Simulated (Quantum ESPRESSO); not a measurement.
# Near-edge structure at the Ge K edge of GeSe2 (I-4), part 3 of 3

What does one-electron theory with a core hole give for the Ge K edge of GeSe2 (I-4)?

Quantum ESPRESSO 7.5; X-ray absorption near-edge structure, plane-wave PAW PBE, one-electron final states by a Lanczos continued fraction.

So far. Step 4 (Spectrum without a core hole, Ge atom 6): Main maxima below 30 eV (height): 3.7 eV (1.93).  Step 8 (Spectrum with FCH, Ge atom 5): Main maxima below 30 eV (height): 2.9 eV (2.41) and 9.5 eV (0.88). 

## (9) Cell with FCH, Ge atom 6

Level of this step: plane-wave PAW DFT, PBE, scalar-relativistic, self-consistent field (Quantum ESPRESSO).

The holes are 5.5 Å apart. The excited electron is left out and a uniform background balances the charge.

The input, scf.in:

```
&control
   calculation='scf', prefix='x', pseudo_dir='../pp', outdir='tmp', tprnfor=.true.
/
&system
   ibrav=0, nat=6, ntyp=3, nbnd=20
   ecutwfc=40, ecutrho=220
   occupations='fixed'
   tot_charge=1
/
&electrons
   conv_thr=6.0e-08, electron_maxstep=120
   mixing_beta=0.5
/
ATOMIC_SPECIES
Se 1.0 Se.pbe-n-kjpaw.UPF
Ge 1.0 Ge.pbe-nx-kjpaw.UPF
Ge0 1.0 Ge.pbe-nx-kjpaw-1sch.UPF
CELL_PARAMETERS angstrom
  0.00000000 -5.50730000 0.00000000
  -5.50730000 0.00000000 0.00000000
  2.75365000 -2.75365000 -4.96870000
ATOMIC_POSITIONS crystal
Se   0.10560000 0.38820000 0.25640000
Se   0.38820000 0.63800000 0.74360000
Se   0.63800000 0.86820000 0.25640000
Se   0.86820000 0.10560000 0.74360000
Ge   0.25000000 0.25000000 0.50000000
Ge0  0.50000000 0.50000000 0.00000000
K_POINTS automatic
4 4 4 0 0 0
```

On the command line:

```
OMP_NUM_THREADS=1 mpirun --oversubscribe --bind-to none -np 4 pw.x -nk 4 -in scf.in > scf.out
```

The log of the run:

```text
     [... banner and references ...]
[banner, memory and clock lines left out]
using ibrav=0 with symmetry is DISCOURAGED, use correct ibrav instead

     G-vector sticks info

     bravais-lattice index     =            0
     lattice parameter (alat)  =      10.4073  a.u.
     unit-cell volume          =    1016.9904 (a.u.)^3
     number of atoms/cell      =            6
     number of atomic types    =            3
     number of electrons       =        32.00
[...]
atom    1 type  1   force =     0.00070965    0.01817646   -0.00129212
     atom    2 type  1   force =    -0.01817646    0.00070965    0.00129212
     atom    3 type  1   force =    -0.00070965   -0.01817646   -0.00129212
     atom    4 type  1   force =     0.01817646   -0.00070965    0.00129212
     atom    5 type  2   force =     0.00000000    0.00000000    0.00000000
     atom    6 type  3   force =     0.00000000   -0.00000000   -0.00000000

     Total force =     0.036472     Total SCF correction =     0.000260

     XML data file, charge density, pseudopotentials, collected wavefunctions
[key lines of the parts left out:]
!    total energy              =   -1070.73383233 Ry
convergence has been achieved in   8 iterations
```

The job ended after 8.3 s (4 MPI ranks of Arm Neoverse V1, shared host; peak memory 0.1 GiB; 33 s of CPU time).

Energy with the hole: -367599.741 eV, cores included.

## (10) Spectrum with FCH, Ge atom 6

The input, xspectra.in:

```
&input_xspectra
   calculation='xanes_dipole', edge='K'
   prefix='x', outdir='tmp', xiabs=3, xe0=5.1587
   xonly_plot=.false., x_save_file='xanes.sav'
   xniter=3000, xcheck_conv=20, xerror=0.005
   xcoordcrys=.false., xepsilon(1)=1, xepsilon(2)=0, xepsilon(3)=0
/
&plot
   xnepoint=413, xemin=-10, xemax=45, terminator=.true., cut_occ_states=.true.
   xgamma=0.4
/
&pseudos
   filecore='../Ge.wfc'
/
&cut_occ
   cut_desmooth=0.1, cut_stepl=0.05, cut_stepu=0.05, cut_ierror=1e-5
/
4 4 4 0 0 0
```

On the command line:

```
OMP_NUM_THREADS=1 mpirun --oversubscribe --bind-to none -np 4 xspectra.x -nk 4 -in xspectra.in > xspectra.out
```

The log of the run:

```text
     [... banner and references ...]
Reading input_file

     calculation: xanes_dipole

     xepsilon  [cartesian coordinates]:   1.000000   0.000000   0.000000

     xonly_plot: FALSE
        => complete calculation: Lanczos + spectrum plot

     filecore (core-wavefunction file): ../Ge.wfc

     main plot parameters:
        cut_occ_states: TRUE
        gamma_mode:  constant
        -> using xgamma [eV]:  0.40
        xemin [eV]: -10.00
        xemax [eV]:  45.00
        xnepoint:  413
        xe0 [eV]:   5.158700 (energy zero read in input file)

[...]
x_save_file name:
     ->  xanes.sav
     x_save_file version:  2

     ... End STEP 1 ...

     ... Begin STEP 2 ...

     The spectrum is calculated using the following parameters:
        xe0 [eV]:    5.1587
        the occupied states are elimintate from the spectrum
        xemin [eV]: -10.00
        xemax [eV]:  45.00
        xnepoint:  413
        constant broadening parameter [eV]:    0.400
        Core level energy [eV]: -0.1110E+05
         (from electron binding energy of neutral atoms in X-ray data booklet)

     Cross-section successfully written in xanes.dat

     ... End STEP 2 ...

                                END JOB XSpectra
```

The job ended after 42 s (4 MPI ranks; peak memory 0.08 GiB; 2.8 min of CPU time).

The Ge K spectrum, Ge atom 6, full core hole (charged cell) (energy from the lowest empty level; intensity scaled to a mean of 1 over the first 20 eV; folded afterwards to Lorentzian half width 0.98 eV up to 4 eV, rising linearly to 1.75 eV at 25 eV; the points at xe0, where the cut of filled states can leave a spike, are interpolated; polarised curves are means over the symmetry-equivalent atoms):

```csv
E (eV),isotropic,ε ⊥ c,ε ∥ c
-2.0,0.16,0.16,0.17
-0.5,0.31,0.30,0.32
1.0,0.82,0.81,0.84
2.5,2.18,2.09,2.38
4.0,1.84,1.77,1.97
5.5,1.11,1.27,0.79
7.0,0.80,0.88,0.64
8.5,0.88,0.89,0.86
10.0,0.86,0.81,0.97
11.5,0.88,0.86,0.92
13.0,0.82,0.80,0.84
14.5,0.76,0.77,0.74
16.0,0.73,0.75,0.70
17.5,0.74,0.75,0.71
19.0,0.76,0.74,0.78
20.5,0.75,0.74,0.78
22.0,0.73,0.73,0.72
23.5,0.74,0.75,0.72
25.0,0.74,0.74,0.72
26.5,0.70,0.70,0.70
28.0,0.72,0.72,0.72
29.5,0.73,0.72,0.74
31.0,0.70,0.68,0.74
```

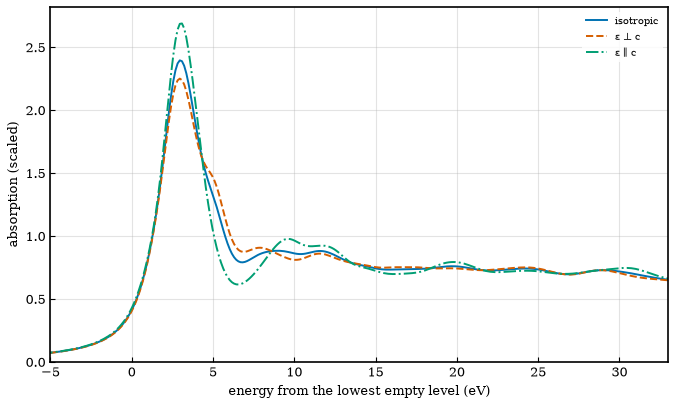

The Ge K edge, Ge atom 6, full core hole (charged cell): main maxima at 3.0 and 9.0 eV.

Main maxima below 30 eV (height): 3.0 eV (2.40) and 9.0 eV (0.88). 

## (11) Cell with XCH, Ge atom 5

The holes are 5.5 Å apart. The excited electron is kept in the cell, where it fills the lowest empty states and screens the hole.

Changed against the first core-hole run: core hole to XCH.

scf.in: that of step 9 with these lines changed.

```diff
@@ -4,6 +4,5 @@
 &system
-   ibrav=0, nat=6, ntyp=3, nbnd=20
+   ibrav=0, nat=6, ntyp=3, nbnd=21
    ecutwfc=40, ecutrho=220
-   occupations='fixed'
-   tot_charge=1
+   occupations='smearing', smearing='gaussian', degauss=0.003
 /
@@ -15,4 +14,4 @@
 Se 1.0 Se.pbe-n-kjpaw.UPF
+Ge0 1.0 Ge.pbe-nx-kjpaw-1sch.UPF
 Ge 1.0 Ge.pbe-nx-kjpaw.UPF
-Ge0 1.0 Ge.pbe-nx-kjpaw-1sch.UPF
 CELL_PARAMETERS angstrom
@@ -26,4 +25,4 @@
 Se   0.86820000 0.10560000 0.74360000
-Ge   0.25000000 0.25000000 0.50000000
-Ge0  0.50000000 0.50000000 0.00000000
+Ge0  0.25000000 0.25000000 0.50000000
+Ge   0.50000000 0.50000000 0.00000000
 K_POINTS automatic
```

On the command line:

```
OMP_NUM_THREADS=1 mpirun --oversubscribe --bind-to none -np 4 pw.x -nk 4 -in scf.in > scf.out
```

The log of the run:

```text
     [... banner and references ...]
[banner, memory and clock lines left out]
using ibrav=0 with symmetry is DISCOURAGED, use correct ibrav instead

     G-vector sticks info

     bravais-lattice index     =            0
     lattice parameter (alat)  =      10.4073  a.u.
     unit-cell volume          =    1016.9904 (a.u.)^3
     number of atoms/cell      =            6
     number of atomic types    =            3
     number of electrons       =        33.00
     number of Kohn-Sham states=           21
     kinetic-energy cutoff     =      40.0000  Ry
     charge density cutoff     =     220.0000  Ry
     scf convergence threshold =      6.0E-08
     mixing beta               =       0.5000
     number of iterations used =            8  plain     mixing
     Exchange-correlation= SLA  PW   PBX  PBC
                           (   1   4   3   4   0   0   0)

     celldm(1)=  10.407289  celldm(2)=   0.000000  celldm(3)=   0.000000
     celldm(4)=   0.000000  celldm(5)=   0.000000  celldm(6)=   0.000000

     crystal axes: (cart. coord. in units of alat)
               a(1) = (   0.000000  -1.000000   0.000000 )
               a(2) = (  -1.000000   0.000000   0.000000 )
               a(3) = (   0.500000  -0.500000  -0.902203 )

     reciprocal axes: (cart. coord. in units 2 pi/alat)
               b(1) = (  0.000000 -1.000000  0.554199 )
               b(2) = ( -1.000000 -0.000000 -0.554199 )
               b(3) = ( -0.000000 -0.000000 -1.108399 )

     PseudoPot. #1 for Se:     Pseudo is Projector augmented-wave + core cor, Zval =  6.0

     PseudoPot. #2 for Ge:     Pseudo is Projector augmented-wave + core cor, Zval =  5.0

[...]
k =-0.2500-0.2500 0.5542 (  4334 PWs)   bands (ev):

[...]
k = 0.5000-0.2500 0.4156 (  4341 PWs)   bands (ev):

[...]
k = 0.5000 0.5000 0.0000 (  4322 PWs)   bands (ev):

[...]
k = 0.5000 0.5000-0.2771 (  4320 PWs)   bands (ev):

[...]
6.0291   7.0612   7.3927   8.4167   9.0590

          k =-0.2500 0.5000-0.4156 (  4341 PWs)   bands (ev):

    -9.3412  -8.4754  -7.8440  -7.5676  -4.4686  -2.7578  -0.0537   0.4656
     0.9444   1.5364   1.9054   2.5949   3.4451   3.7777   4.1328   4.5593
     6.2066   7.0240   7.8435   8.3897   8.8576

     the Fermi energy is     6.1541 ev

!    total energy              =   -1070.29608631 Ry
     total all-electron energy =    -27017.644861 Ry
     estimated scf accuracy    <       0.00000004 Ry
     smearing contrib. (-TS)   =      -0.00027346 Ry
     internal energy E=F+TS    =   -1070.29581285 Ry

     The total energy is F=E-TS. E is the sum of the following terms:
     one-electron contribution =      12.07374800 Ry
     hartree contribution      =      10.77309616 Ry
     xc contribution           =     -38.71477286 Ry
     ewald contribution        =     -89.73687001 Ry
     one-center paw contrib.   =    -964.69101414 Ry

     convergence has been achieved in   8 iterations

     Forces acting on atoms (cartesian axes, Ry/au):

     atom    1 type  1   force =    -0.01577064    0.04101757    0.01163811
     atom    2 type  1   force =    -0.04101757   -0.01577064   -0.01163811
     atom    3 type  1   force =     0.01577064   -0.04101757    0.01163811
     atom    4 type  1   force =     0.04101757    0.01577064   -0.01163811
     atom    5 type  2   force =     0.00000000   -0.00000000    0.00000000
     atom    6 type  3   force =     0.00000000    0.00000000    0.00000000

     Total force =     0.090920     Total SCF correction =     0.000295

     XML data file, charge density, pseudopotentials, collected wavefunctions
```

Wall time 8.5 s (4 MPI ranks); peak memory 0.1 GiB.

Energy with the hole: -367593.785 eV, cores included.

## (12) Spectrum with XCH, Ge atom 5

Changed against the first core-hole run: core hole to XCH.

xspectra.in: that of step 10 with these lines changed.

```diff
@@ -2,3 +2,3 @@
    calculation='xanes_dipole', edge='K'
-   prefix='x', outdir='tmp', xiabs=3, xe0=5.1587
+   prefix='x', outdir='tmp', xiabs=2, xe0=5.8267
    xonly_plot=.false., x_save_file='xanes.sav'
```

On the command line:

```
OMP_NUM_THREADS=1 mpirun --oversubscribe --bind-to none -np 4 xspectra.x -nk 4 -in xspectra.in > xspectra.out
```

The log of the run:

```text
     [... banner and references ...]
Reading input_file

     calculation: xanes_dipole

     xepsilon  [cartesian coordinates]:   1.000000   0.000000   0.000000

     xonly_plot: FALSE
        => complete calculation: Lanczos + spectrum plot

     filecore (core-wavefunction file): ../Ge.wfc

     main plot parameters:
        cut_occ_states: TRUE
        gamma_mode:  constant
        -> using xgamma [eV]:  0.40
        xemin [eV]: -10.00
        xemax [eV]:  45.00
        xnepoint:  413
        xe0 [eV]:   5.826700 (energy zero read in input file)

[...]
x_save_file name:
     ->  xanes.sav
     x_save_file version:  2

     ... End STEP 1 ...

     ... Begin STEP 2 ...

     The spectrum is calculated using the following parameters:
        xe0 [eV]:    5.8267
        the occupied states are elimintate from the spectrum
        xemin [eV]: -10.00
        xemax [eV]:  45.00
        xnepoint:  413
        constant broadening parameter [eV]:    0.400
        Core level energy [eV]: -0.1110E+05
         (from electron binding energy of neutral atoms in X-ray data booklet)

     Cross-section successfully written in xanes.dat

     ... End STEP 2 ...

                                END JOB XSpectra
```

Wall time 42 s (4 MPI ranks); peak memory 0.08 GiB.

```
E (eV)  first run  this run
  -2.0       0.16      0.20
  -1.0       0.25      0.32
   0.0       0.43      0.60
   1.0       0.84      1.22
   2.0       1.74      2.15
   3.0       2.41      2.09
   4.0       1.82      1.51
   5.0       1.33      1.14
   6.0       0.95      0.82
   7.0       0.77      0.83
   8.0       0.83      0.88
   9.0       0.87      0.89
  10.0       0.87      0.86
  11.0       0.85      0.86
  12.0       0.84      0.83
  13.0       0.81      0.79
  14.0       0.77      0.76
  15.0       0.74      0.73
  16.0       0.72      0.73
  17.0       0.72      0.73
  18.0       0.73      0.74
  19.0       0.74      0.76
  20.0       0.76      0.75
  21.0       0.75      0.73
  22.0       0.73      0.73
  23.0       0.73      0.73
  24.0       0.73      0.73
  25.0       0.73      0.72
  26.0       0.71      0.70
  27.0       0.70      0.71
  28.0       0.71      0.72
  29.0       0.73      0.72
  30.0       0.72      0.71
  31.0       0.70      0.69
  32.0       0.69      0.68
```

Against the first run the r.m.s. difference is 14 %. A shift of -0.6 eV leaves 4 %. The highest intensity below 24 eV goes from 2.9 eV (2.41) to 2.4 eV (2.29).

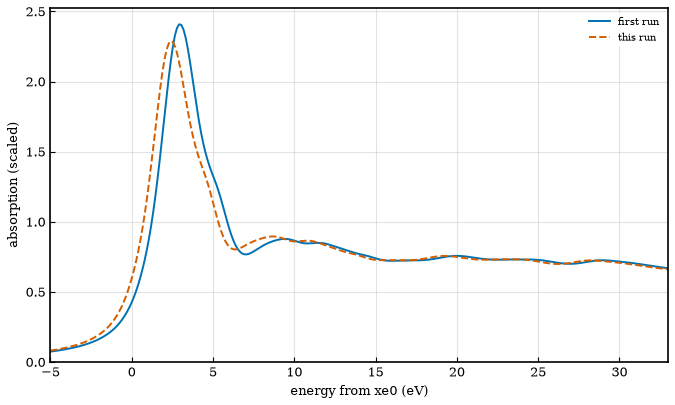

The effect of the change (core hole to XCH).

The photon energy of the zero moves by +0.61 eV.

## (13) What the core hole does

Both curves are counted from their own zero, so only the shift of weight within the empty states shows.

| E (eV) | no hole | FCH |
| --- | --- | --- |
| -2.0 | 0.15 | 0.16 |
| -1.0 | 0.21 | 0.25 |
| 0.0 | 0.37 | 0.43 |
| 1.0 | 0.69 | 0.84 |
| 2.0 | 1.29 | 1.74 |
| 3.0 | 1.85 | 2.41 |
| 4.0 | 1.80 | 1.82 |
| 5.0 | 1.40 | 1.33 |
| 6.0 | 0.99 | 0.95 |
| 7.0 | 0.94 | 0.77 |
| 8.0 | 0.98 | 0.83 |
| 9.0 | 0.97 | 0.87 |
| 10.0 | 0.95 | 0.87 |
| 11.0 | 0.94 | 0.85 |
| 12.0 | 0.91 | 0.84 |
| 13.0 | 0.88 | 0.81 |
| 14.0 | 0.84 | 0.77 |
| 15.0 | 0.79 | 0.74 |
| 16.0 | 0.79 | 0.72 |
| 17.0 | 0.78 | 0.72 |
| 18.0 | 0.78 | 0.73 |
| 19.0 | 0.80 | 0.74 |
| 20.0 | 0.80 | 0.76 |
| 21.0 | 0.79 | 0.75 |
| 22.0 | 0.78 | 0.73 |
| 23.0 | 0.77 | 0.73 |
| 24.0 | 0.76 | 0.73 |
| 25.0 | 0.76 | 0.73 |
| 26.0 | 0.75 | 0.71 |
| 27.0 | 0.75 | 0.70 |
| 28.0 | 0.76 | 0.71 |
| 29.0 | 0.75 | 0.73 |
| 30.0 | 0.74 | 0.72 |
| 31.0 | 0.73 | 0.70 |
| 32.0 | 0.72 | 0.69 |

With each curve scaled to its own mean, the area from −2 to 6 eV with the hole is 9.4 against 8.2, and the centre of weight from −1 to 20 eV moves by -0.6 eV (first and strongest maxima below 20 eV: 3.3 eV (1.88) and 8.3 eV (0.98) without the hole, 2.9 eV (2.41) and 9.5 eV (0.88) with it); the shape changes all the same, by 16 % r.m.s.

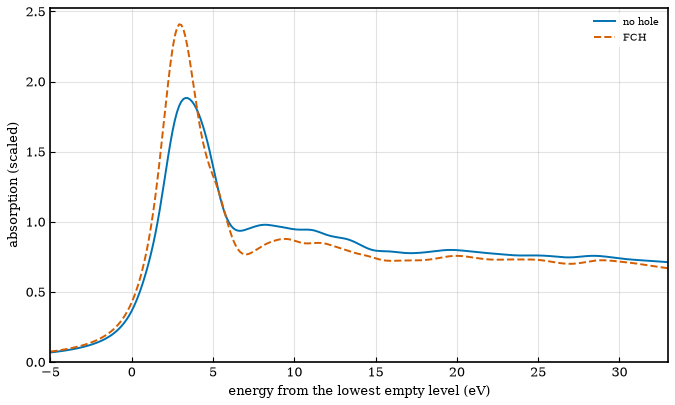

The Ge K edge with and without the core hole, each from its own zero; the highest intensity below 24 eV lies at 2.9 eV with the hole.

## (14) Site by site

```csv
atom,surroundings,onset shift (eV),energy of the highest intensity below 24 eV
5,"4 Se at 2.38 Å (distorted tetrahedral, site symmetry -4)",+0.00,2.9
6,"4 Se at 2.35 Å (tetrahedral, site symmetry -4)",+0.10,3.0
```

On one energy scale, from the first site's zero:

```csv
E (eV),atom 5,atom 6
-2.0,0.16,0.16
-1.0,0.25,0.23
0.0,0.43,0.39
1.0,0.84,0.76
2.0,1.74,1.56
3.0,2.41,2.39
4.0,1.82,1.92
5.0,1.33,1.36
6.0,0.95,0.94
7.0,0.77,0.79
8.0,0.83,0.86
9.0,0.87,0.88
10.0,0.87,0.87
11.0,0.85,0.87
12.0,0.84,0.88
13.0,0.81,0.82
14.0,0.77,0.78
15.0,0.74,0.75
16.0,0.72,0.73
17.0,0.72,0.74
18.0,0.73,0.74
19.0,0.74,0.75
20.0,0.76,0.76
21.0,0.75,0.74
22.0,0.73,0.73
23.0,0.73,0.73
24.0,0.73,0.74
25.0,0.73,0.74
26.0,0.71,0.71
27.0,0.70,0.70
28.0,0.71,0.71
29.0,0.73,0.73
30.0,0.72,0.72
31.0,0.70,0.70
32.0,0.69,0.68
```

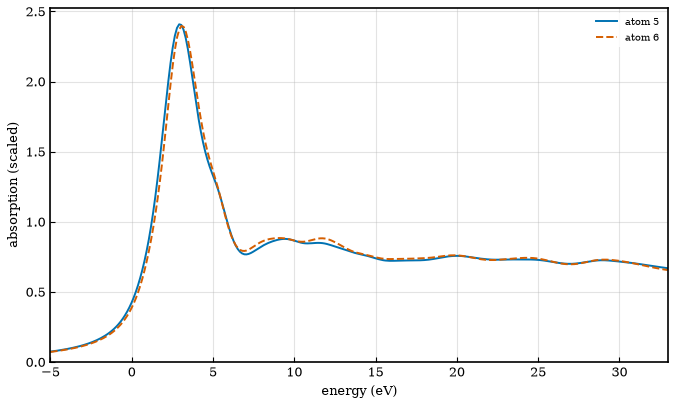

The sites' spectra.

## (15) Runs not followed above

These runs aren't followed: redraws of a spectrum that repeat one shown, runs with a planted fault or a state judged unsound, or a program's part that gave no sound spectrum.

| program | step | status | elapsed |
| --- | --- | --- | --- |
| Quantum ESPRESSO | no core hole, redrawn | converged | 3.9 s |
| Quantum ESPRESSO | no core hole, redrawn | converged | 3.9 s |
| Quantum ESPRESSO | spectrum with FCH, redrawn | converged | 2.4 s |
| Quantum ESPRESSO | spectrum with FCH, redrawn | converged | 2.4 s |
| Quantum ESPRESSO | spectrum with FCH, redrawn | converged | 2.4 s |

## (16) What came out

```yaml
absorber_and_edge: Ge K, atom 5 of the ground-state input (counted from 1)
surroundings: 4 Se at 2.38 Å (distorted tetrahedral, site symmetry -4)
highest_intensity_below_24_ev: 2.9 eV above the zero, height 2.41
```

What this shows: The Ge K edge of atom 5, with 4 Se at 2.38 Å (distorted tetrahedral, site symmetry -4), has its highest intensity of the first 24 eV at 2.9 eV above the zero, 2.4 times the mean level of the first 20 eV (Lorentzian half width 0.98 eV up to 4 eV, rising linearly to 1.75 eV at 25 eV (not a setting of the program: the run's 0.4 eV curve was folded afterwards with a further Lorentzian)). The Ge K spectra of the 2 sites differ in shape by up to 2 % r.m.s. after the best shift, and their zeros spread over 0.10 eV. With each curve scaled to its own mean, the area from −2 to 6 eV with the hole is 9.4 against 8.2, and the centre of weight from −1 to 20 eV moves by -0.6 eV (first and strongest maxima below 20 eV: 3.3 eV (1.88) and 8.3 eV (0.98) without the hole, 2.9 eV (2.41) and 9.5 eV (0.88) with it); the shape changes all the same, by 16 % r.m.s. Changing the core hole to XCH alters the shape by 14 % r.m.s., a modest effect on the whole. At the Ge K edge of atom 5 polarisation matters most near 5.5 eV, where the curves differ by 0.6 on this scale. The holes are only 5.5 Å apart, so the shape is probably not converged with cell size; no larger cell was run here. The structure is a published determination, not relaxed.

[Banner, clock and machine lines of the logs are left out without a mark of their own.]

[Logs are printed without paths, hosts, clocks, repeated set-up lines and the standing remarks that a program may print on its own settings, such as how far it seeks lower states.]

[Hosts, paths, dates, database ids (printed as entryN), source tags and the programs' standing remarks are cut or masked in the printed files.]

[Lists of maxima count a maximum above −3 eV only where it reaches 4 % of the highest in the window and stands out from its surroundings by 2 % of it (1.5 % where it reaches 55 %); shoulders and weaker maxima are passed over, and of the rest the first, up to two pre-edge ones and the few strongest are named.]
